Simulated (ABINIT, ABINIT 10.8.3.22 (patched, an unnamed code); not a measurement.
# Li2O (Fm-3m): one start, several treatments of the self-energy

Wanted: the gap of Li2O (Fm-3m) under several approximations, with cost.

Program: ABINIT 10.8.3.22 (patched build). Level of theory: LDA and many-body steps on it, plane waves. Results are calculated unless marked as measured.

## (1) The structure

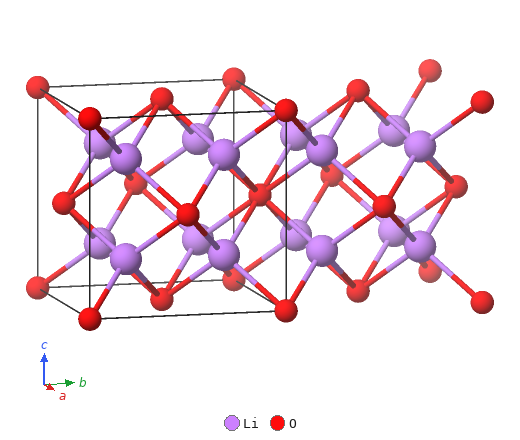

The starting structure, seen slightly off an axis (lithium purple, oxygen red). 1×2×1 cells are drawn. This picture shows the conventional cell, with its axes. Some periodic images of atoms are drawn too.

The cell and positions come from the Crystallography Open Database and are kept as given unless a step says otherwise.

## (2) Empty states on the mesh, 4×4×4 mesh, 85 bands

This step: ABINIT 10.8.3.22 (patched build); DFT, LDA, plane waves, norm-conserving pseudopotentials.

The sums over transitions need many empty states on a uniform mesh; this step solves for them.

Contents of run.abi:

```
acell 3*1.0 Angstrom
rprim 
  -0.000000000000 2.305000000000 2.305000000000
  2.305000000000 0.000000000000 2.305000000000
  2.305000000000 2.305000000000 -0.000000000000
ntypat 2
znucl 3 8
natom 3
typat 1 1 2
xred 
  0.250000000000 0.250000000000 0.250000000000
  0.750000000000 0.750000000000 0.750000000000
  0.000000000000 0.000000000000 0.000000000000
pp_dirpath "pseudos"
pseudos "Li.upf, O.upf"
ecut 36
ngkpt 4 4 4
nshiftk 1
shiftk 0 0 0
kptopt 1
chksymbreak 0
iscf -2
irdden 1
istwfk *1
nband 85
nbdbuf 6
tolwfr 1e-09
nstep 60
prtvol 0
indata_prefix "in"
outdata_prefix "out"
tmpdata_prefix "tmp"
```

On the command line:

```console
abinit run.abi > log
```

Numbers of over 12 decimals in the logs are rounded to 6 here.

Output:

```text
.Version 10.8.3.22 of ABINIT. v10.8.2 released Aug 2026.

 Symmetries : space group Fm -3 m (#225); Bravais cF (face-center cubic)
[... echo of the input left out ...]
== DATASET  1 ==================================================================
-   mpi_nproc: 1, omp_nthreads: -1 (-1 if OMP is not activated)

--- !DatasetInfo
iteration_state: {dtset: 1, }
dimensions: {natom: 3, nkpt: 8, mband: 85, nsppol: 1, nspinor: 1, nspden: 1, mpw: 1724, }
cutoff_energies: {ecut:  36.0, pawecutdg:  -1.0, }
[...]
3.77646    3.77646    3.86416    3.86416    3.86416    4.15636    4.15636    4.15636
   4.18304    4.44255    4.44255    4.52876    4.52876    4.52876    4.53340    4.53340
   4.53340    4.59619    4.59619    4.59620    4.60237
 prteigrs : prtvol=0 or 1, do not print more k-points.

== END DATASET(S) ==============================================================
================================================================================

 -outvars: echo values of variables after computation  --------
            nband          85
             nkpt           8
          spgroup         225
 [... the other variables as echoed above ...]

 Calculation completed.
```

The job ended after 25 s (1 MPI rank of Arm Neoverse V1, shared host; peak memory 0.07 GiB).

Numbers from this step:

```
gap                                                           : 4.840 eV
k of the valence top                                          : 0, 0, 0
k of the conduction bottom                                    : 0.5, 0.5, 0
least direct gap                                              : 5.306 eV
k points computed                                             : 8
lowest point of the top converged band, above the valence top : 109.9971 eV
```

On this mesh the gap is 4.840 eV.

The density comes from a self-consistent run that is not shown.

## (3) Screening, 4×4×4 mesh, 35 bands, screening to 141.5 eV

The RPA dielectric matrix is built and inverted for each q.

This step: RPA screening on LDA, plane waves, norm-conserving pseudopotentials.

Edit run.abi of step 2 so:

```diff
@@ -21,10 +21,11 @@
 chksymbreak 0
-iscf -2
-irdden 1
 istwfk *1
-nband 85
-nbdbuf 6
-tolwfr 1e-09
-nstep 60
-prtvol 0
+occopt 1
+irdwfk 1
+optdriver 3
+nband 35
+ecuteps 5.2
+inclvkb 2
+awtr 1
+symchi 1
 indata_prefix "in"
```

On the command line:

```console
abinit run.abi > log
```

Output:

```text
.Version 10.8.3.22 of ABINIT. v10.8.2 released Aug 2026.

 Symmetries : space group Fm -3 m (#225); Bravais cF (face-center cubic)
[... echo of the input left out ...]
== DATASET  1 ==================================================================
-   mpi_nproc: 1, omp_nthreads: -1 (-1 if OMP is not activated)

--- !DatasetInfo
iteration_state: {dtset: 1, }
dimensions: {natom: 3, nkpt: 8, mband: 35, nsppol: 1, nspinor: 1, nspden: 1, mpw: 1724, }
cutoff_energies: {ecut:  36.0, pawecutdg:  -1.0, }
electrons: {nelect:   1.20000000E+01, charge:   0.00000000E+00, occopt:   1.00000000E+00, tsmear:   1.00000000E-02, }

 SCREENING: Calculation of the susceptibility and dielectric matrices

 Based on a program developped by R.W. Godby, V. Olevano, G. Onida, and L. Reining.
 Incorporated in ABINIT by V. Olevano, G.-M. Rignanese, and M. Torrent.
.Using double precision arithmetic ; gwpc =  8

[... cell and pseudopotentials left out ...]
--------------------------------------------------------------------------------

 ==== K-mesh for the wavefunctions ====
 Number of points in the irreducible wedge :     8
[... list of points left out ...]
 Together with 48 symmetry operations and time-reversal symmetry
 yields    64 points in the full Brillouin Zone.

 ==== Q-mesh for the screening function ====
 Number of points in the irreducible wedge :     8
[... list of points left out ...]
 Together with 48 symmetry operations and time-reversal symmetry
 yields    64 points in the full Brillouin Zone.

 setmesh: FFT mesh size selected  =    24x   24x   24
          total number of points  =        13824

 vcoul_init : cutoff-mode = AUXILIARY_FUNCTION
 q-points for optical limit:   1
     1)      0.000010    0.000020    0.000030

- screening: taking advantage of time-reversal symmetry
- Maximum band index for partially occupied states nbvw = 6
- Remaining bands to be divided among processors   nbcw = 29
- Number of bands treated by each node ~29

 Number of electrons calculated from density =   12.0000; Expected =   12.0000
 average of density, n =  0.072601
 r_s =    1.4870
 omega_plasma =   25.9912 [eV]

 calculating chi0 at frequencies [eV] :
  1    0.000000E+00    0.000000E+00
  2    0.000000E+00    2.599121E+01

--------------------------------------------------------------------------------
  q-point number  1        q = ( 0.000000, 0.000000, 0.000000) [r.l.u.]
--------------------------------------------------------------------------------
[... chi0 elements left out ...]
 For q-point:  0.000010 0.000020 0.000030
  dielectric constant =   2.8325
  dielectric constant without local fields =   3.0831

  Average fulfillment of the sum rule on Im[epsilon] for q-point    1 :     48.61  [%]
[... wings left out ...]
  q-point number  2        q = ( 0.250000, 0.000000, 0.000000) [r.l.u.]
--------------------------------------------------------------------------------
[... chi0 elements left out ...]
  Average fulfillment of the sum rule on Im[epsilon] for q-point    2 :     68.05  [%]

 [... 6 further q-points ...]
```

Wall time 8 s (1 MPI rank); peak memory 0.13 GiB.

This step gave:

```yaml
eps_infinity_with_local_fields_on_this_mesh_along_the_program_s_q_direction: 2.833
the_same_without_local_fields: 3.083
plasma_frequency: 25.99 eV
plane_waves_in_the_screening_matrix: 89
```

Local fields lower ε∞ by 8 %. On a Γ-centred mesh this coarse the value itself is usually too large, while a short band sum pulls it down.

## (4) G0W0, Godby-Needs plasmon pole

The self-energy is evaluated for the states that the input lists, and the levels follow from it, in one-shot runs by the linearised quasiparticle equation.

This step: G0W0 on LDA, plane waves, norm-conserving pseudopotentials.

Edit run.abi of step 3 so:

```diff
@@ -24,8 +24,17 @@
 irdwfk 1
-optdriver 3
+optdriver 4
 nband 35
+gwcalctyp 0
+ecutsigx 36
+symsigma 1
+nkptgw 2
+kptgw 
+  0.0000000000 0.0000000000 0.0000000000
+  0.5000000000 0.5000000000 0.0000000000
+bdgw 
+  4 10
+  5 9
 ecuteps 5.2
-inclvkb 2
-awtr 1
-symchi 1
+irdscr 1
+ppmodel 1
 indata_prefix "in"
```

On the command line:

```console
abinit run.abi > log
```

Output:

```text
.Version 10.8.3.22 of ABINIT. v10.8.2 released Aug 2026.

 Symmetries : space group Fm -3 m (#225); Bravais cF (face-center cubic)
[... echo of the input left out ...]
== DATASET  1 ==================================================================
-   mpi_nproc: 1, omp_nthreads: -1 (-1 if OMP is not activated)

--- !DatasetInfo
iteration_state: {dtset: 1, }
dimensions: {natom: 3, nkpt: 8, mband: 35, nsppol: 1, nspinor: 1, nspden: 1, mpw: 1724, }
cutoff_energies: {ecut:  36.0, pawecutdg:  -1.0, }
electrons: {nelect:   1.20000000E+01, charge:   0.00000000E+00, occopt:   1.00000000E+00, tsmear:   1.00000000E-02, }

 SIGMA: Calculation of the GW corrections

 Based on a program developped by R.W. Godby, V. Olevano, G. Onida, and L. Reining.
 Incorporated in ABINIT by V. Olevano, G.-M. Rignanese, and M. Torrent.
.Using double precision arithmetic ; gwpc =  8

[... cell and pseudopotentials left out ...]
--------------------------------------------------------------------------------

 ==== K-mesh for the wavefunctions ====
 Number of points in the irreducible wedge :     8
[... list of points left out ...]
 Together with 48 symmetry operations and time-reversal symmetry
 yields    64 points in the full Brillouin Zone.

 ==== Q-mesh for screening function ====
 Number of points in the irreducible wedge :     8
[... list of points left out ...]
 Together with 48 symmetry operations and time-reversal symmetry
 yields    64 points in the full Brillouin Zone.

 vcoul_init : cutoff-mode = AUXILIARY_FUNCTION
 q-points for optical limit:   1
     1)      0.000010    0.000020    0.000030
 setmesh: FFT mesh size selected  =    36x   36x   36
          total number of points  =        46656

 Number of electrons calculated from density =   12.0000; Expected =   12.0000
 average of density, n =  0.072601
 r_s =    1.4870
 omega_plasma =   25.9912 [eV]

 === KS Band Gaps ===
  >>>> For spin  1
   Minimum direct gap =   5.3066 [eV], located at k-point      :   0.0000  0.0000  0.0000
   Fundamental gap    =   4.8404 [eV], Top of valence bands at :   0.0000  0.0000  0.0000
                                       Bottom of conduction at :   0.5000  0.5000  0.0000
 SIGMA fundamental parameters:
 PLASMON POLE MODEL  1
 number of plane-waves for SigmaX                 1687
 number of plane-waves for SigmaC and W             89
 number of plane-waves for wavefunctions          1687
 number of bands                                    35
 number of independent spin polarizations            1
 number of spinorial components                      1
 number of k-points in IBZ                           8
 number of q-points in IBZ                           8
 number of symmetry operations                      48
 number of k-points in BZ                           64
 number of q-points in BZ                           64
 number of frequencies for dSigma/dE                 9
 frequency step for dSigma/dE [eV]                0.25
 number of omega for Sigma on real axis              0
 max omega for Sigma on real axis  [eV]           0.00
 zcut for avoiding poles [eV]                     0.10

 EPSILON^-1 parameters (SCR file):
 dimension of the eps^-1 matrix on file             89
 dimension of the eps^-1 matrix used                89
 number of plane-waves for wavefunctions          1687
 number of bands                                    35
 number of q-points in IBZ                           8
 number of frequencies                               2
 number of real frequencies                          1
 number of imag frequencies                          1

 matrix elements of self-energy operator (all in [eV])

 Perturbative Calculation

--- !SelfEnergy_ee
iteration_state: {dtset: 1, }
kpoint     : [   0.000,    0.000,    0.000, ]
spin       : 1
KS_gap     :    5.307
QP_gap     :    7.714
Delta_QP_KS:    2.408
data: !SigmaeeData |
     Band     E0 <VxcDFT>   SigX SigC(E0)      Z dSigC/dE  Sig(E)    E-E0       E
        4   0.575 -19.074 -24.686   4.251   0.790  -0.265 -20.149  -1.076  -0.500
        5   0.575 -19.074 -24.686   4.251   0.790  -0.265 -20.149  -1.076  -0.500
        6   0.575 -19.074 -24.686   4.251   0.790  -0.265 -20.149  -1.076  -0.500
        7   5.882 -10.964  -6.079  -3.312   0.847  -0.180  -9.632   1.332   7.214
        8  12.234  -9.780  -3.533  -3.784   0.858  -0.166  -7.667   2.113  14.347
        9  12.234  -9.780  -3.533  -3.784   0.858  -0.166  -7.667   2.113  14.347
[...]
--- !SelfEnergy_ee
iteration_state: {dtset: 1, }
kpoint     : [   0.500,    0.500,    0.000, ]
spin       : 1
KS_gap     :    6.272
QP_gap     :    8.888
Delta_QP_KS:    2.615
data: !SigmaeeData |
     Band     E0 <VxcDFT>   SigX SigC(E0)      Z dSigC/dE  Sig(E)    E-E0       E
[...]
7   5.416  -8.711  -3.876  -3.274   0.859  -0.164  -7.369   1.342   6.758
        8  13.891 -12.976  -5.959  -4.215   0.813  -0.230 -10.698   2.278  16.169
        9  13.891 -12.976  -5.959  -4.215   0.813  -0.230 -10.698   2.278  16.169

== END DATASET(S) ==============================================================
================================================================================

 -outvars: echo values of variables after computation  --------
           etotal      0.0000000000E+00
            nband          35
             nkpt           8
          spgroup         225
 [... the other variables as echoed above ...]

 Calculation completed.
```

Elapsed: 4.2 s, on 1 MPI rank; peak memory 0.14 GiB.

Numbers from this step:

```
G0W0 gap on the points computed              : 7.258 eV
starting gap on the mesh                     : 4.840 eV
k of the valence top                         : 0, 0, 0
k of the conduction bottom                   : 0.5, 0.5, 0
Z at the valence top                         : 0.79
Z at the conduction bottom                   : 0.859
least direct G0W0 gap on the computed points : 7.714 eV
```

The gap on the mesh goes from 4.84 eV to 7.26 eV, a correction of +2.42 eV.

## (5) G0W0, Hybertsen-Louie plasmon pole

Edit run.abi of step 4 so:

```diff
@@ -38,3 +38,3 @@
 irdscr 1
-ppmodel 1
+ppmodel 2
 indata_prefix "in"
```

On the command line:

```console
abinit run.abi > log
```

Output:

```text
.Version 10.8.3.22 of ABINIT. v10.8.2 released Aug 2026.

 Symmetries : space group Fm -3 m (#225); Bravais cF (face-center cubic)
[... echo of the input left out ...]
== DATASET  1 ==================================================================
-   mpi_nproc: 1, omp_nthreads: -1 (-1 if OMP is not activated)

--- !DatasetInfo
iteration_state: {dtset: 1, }
dimensions: {natom: 3, nkpt: 8, mband: 35, nsppol: 1, nspinor: 1, nspden: 1, mpw: 1724, }
cutoff_energies: {ecut:  36.0, pawecutdg:  -1.0, }
electrons: {nelect:   1.20000000E+01, charge:   0.00000000E+00, occopt:   1.00000000E+00, tsmear:   1.00000000E-02, }

 SIGMA: Calculation of the GW corrections

 Based on a program developped by R.W. Godby, V. Olevano, G. Onida, and L. Reining.
 Incorporated in ABINIT by V. Olevano, G.-M. Rignanese, and M. Torrent.
.Using double precision arithmetic ; gwpc =  8

[... cell and pseudopotentials left out ...]
--------------------------------------------------------------------------------

 ==== K-mesh for the wavefunctions ====
 Number of points in the irreducible wedge :     8
[... list of points left out ...]
 Together with 48 symmetry operations and time-reversal symmetry
 yields    64 points in the full Brillouin Zone.

 ==== Q-mesh for screening function ====
 Number of points in the irreducible wedge :     8
[... list of points left out ...]
 Together with 48 symmetry operations and time-reversal symmetry
 yields    64 points in the full Brillouin Zone.

 vcoul_init : cutoff-mode = AUXILIARY_FUNCTION
 q-points for optical limit:   1
     1)      0.000010    0.000020    0.000030
 setmesh: FFT mesh size selected  =    36x   36x   36
          total number of points  =        46656

 Number of electrons calculated from density =   12.0000; Expected =   12.0000
[...]
number of omega for Sigma on real axis              0
 max omega for Sigma on real axis  [eV]           0.00
 zcut for avoiding poles [eV]                     0.10

 EPSILON^-1 parameters (SCR file):
 dimension of the eps^-1 matrix on file             89
 dimension of the eps^-1 matrix used                89
 number of plane-waves for wavefunctions          1687
 number of bands                                    35
 number of q-points in IBZ                           8
 number of frequencies                               2
 number of real frequencies                          1
 number of imag frequencies                          1

 matrix elements of self-energy operator (all in [eV])

 Perturbative Calculation

--- !SelfEnergy_ee
iteration_state: {dtset: 1, }
kpoint     : [   0.000,    0.000,    0.000, ]
spin       : 1
KS_gap     :    5.307
QP_gap     :    8.010
Delta_QP_KS:    2.703
data: !SigmaeeData |
     Band     E0 <VxcDFT>   SigX SigC(E0)      Z dSigC/dE  Sig(E)    E-E0       E
        4   0.575 -19.074 -24.686   3.851   0.850  -0.177 -20.570  -1.497  -0.921
        5   0.575 -19.074 -24.686   3.851   0.850  -0.177 -20.570  -1.497  -0.921
        6   0.575 -19.074 -24.686   3.851   0.850  -0.177 -20.570  -1.497  -0.921
[...]
--- !SelfEnergy_ee
iteration_state: {dtset: 1, }
kpoint     : [   0.500,    0.500,    0.000, ]
spin       : 1
KS_gap     :    6.272
QP_gap     :    9.207
Delta_QP_KS:    2.935
data: !SigmaeeData |
     Band     E0 <VxcDFT>   SigX SigC(E0)      Z dSigC/dE  Sig(E)    E-E0       E
[...]
8  13.891 -12.976  -5.959  -4.205   0.884  -0.131 -10.489   2.486  16.378
        9  13.891 -12.976  -5.959  -4.205   0.884  -0.131 -10.489   2.486  16.378

== END DATASET(S) ==============================================================
================================================================================

 -outvars: echo values of variables after computation  --------
           etotal      0.0000000000E+00
            nband          35
             nkpt           8
          spgroup         225
 [... the other variables as echoed above ...]

 Calculation completed.
```

Elapsed: 4.1 s, on 1 MPI rank; peak memory 0.14 GiB.

Numbers from this step:

* G0W0 gap on the points computed: 7.523 eV
* starting gap on the mesh: 4.840 eV
* k of the valence top: 0, 0, 0
* k of the conduction bottom: 0.5, 0.5, 0
* Z at the valence top: 0.85
* Z at the conduction bottom: 0.897
* least direct G0W0 gap on the computed points: 8.009 eV

Against G0W0 in ABINIT (4×4×4 mesh, 35 bands, screening to 141.5 eV, Godby-Needs plasmon pole), the gap moves by +0.265 eV.

## (6) G0W0, von der Linden-Horsch plasmon pole

Edit run.abi of step 5 so:

```diff
@@ -38,3 +38,3 @@
 irdscr 1
-ppmodel 2
+ppmodel 3
 indata_prefix "in"
```

On the command line:

```console
abinit run.abi > log
```

Output:

```text
.Version 10.8.3.22 of ABINIT. v10.8.2 released Aug 2026.

 Symmetries : space group Fm -3 m (#225); Bravais cF (face-center cubic)
[... echo of the input left out ...]
== DATASET  1 ==================================================================
-   mpi_nproc: 1, omp_nthreads: -1 (-1 if OMP is not activated)

--- !DatasetInfo
iteration_state: {dtset: 1, }
dimensions: {natom: 3, nkpt: 8, mband: 35, nsppol: 1, nspinor: 1, nspden: 1, mpw: 1724, }
cutoff_energies: {ecut:  36.0, pawecutdg:  -1.0, }
[...]
Band     E0 <VxcDFT>   SigX SigC(E0)      Z dSigC/dE  Sig(E)    E-E0       E
[...]
8  13.891 -12.976  -5.959  -4.221   0.887  -0.128 -10.497   2.479  16.370
        9  13.891 -12.976  -5.959  -4.221   0.887  -0.128 -10.497   2.479  16.370

== END DATASET(S) ==============================================================
================================================================================

 -outvars: echo values of variables after computation  --------
           etotal      0.0000000000E+00
            nband          35
             nkpt           8
          spgroup         225
 [... the other variables as echoed above ...]

 Calculation completed.
```

Wall time 3 s (1 MPI rank); peak memory 0.14 GiB.

This step gave:

| Item | Value |
| --- | --- |
| G0W0 gap on the points computed | 7.285 eV |
| starting gap on the mesh | 4.840 eV |
| k of the valence top | 0, 0, 0 |
| k of the conduction bottom | 0.5, 0.5, 0 |
| least direct G0W0 gap on the computed points | 7.839 eV |

Against G0W0 in ABINIT (4×4×4 mesh, 35 bands, screening to 141.5 eV, Godby-Needs plasmon pole), the gap moves by +0.027 eV.

[end of part 1 of 2]

[Paths, hosts, dates, memory and timing lines, banners, echoed tables and standing remarks are left out of the program output.]

[Logs are printed without paths, hosts, clocks, repeated set-up lines and the standing remarks that a program may print on its own settings, such as how far it seeks lower states.]

[Runs of the session that timed out or met a known fault of the program may be left out.]

[Hosts, paths, dates, database ids (printed as entryN), source tags and the programs' standing remarks are cut or masked in the printed files.]

[G0W0 gaps are taken among the corrected bands and points alone; a level outside them can change the order at an edge.]

[Where the unnamed code stands beside ABINIT at settings called matched, ABINIT's density can come from a denser mesh and the files from another edition; pairs whose starting gaps differed by over 0.03 eV were left out, so agreement reads better than it is.]
